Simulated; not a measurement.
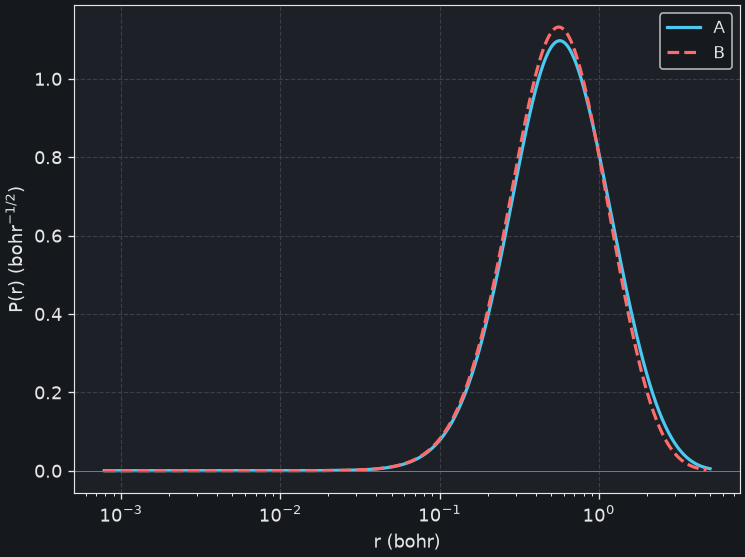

Two charge states of gadolinium were computed: Gd³⁺ in [Xe] 4f7 (high spin); Gd⁴⁺ in [Xe] 4f6 (high spin). All numbers are computed, not measured: scalar-relativistic Kohn-Sham, PBE, spin-polarised, spherical densities, finite nucleus (the in-house radial solver).

The plot shows P(r) = r R(r) of the 4f up orbital in both runs (large components where relativistic).

### Assign A and B.

A is Gd³⁺ in [Xe] 4f7 (high spin) (⟨r⟩ = 0.840 bohr, eigenvalue −35.6 eV); B is Gd⁴⁺ in [Xe] 4f6 (high spin) (⟨r⟩ = 0.793 bohr, eigenvalue −55.5 eV). Fewer electrons screen less, so the orbital shrinks.

Of two timed runs behind this, the shorter took 0.27 s of wall time and the longer 0.29 s, on one thread (processor not recorded).
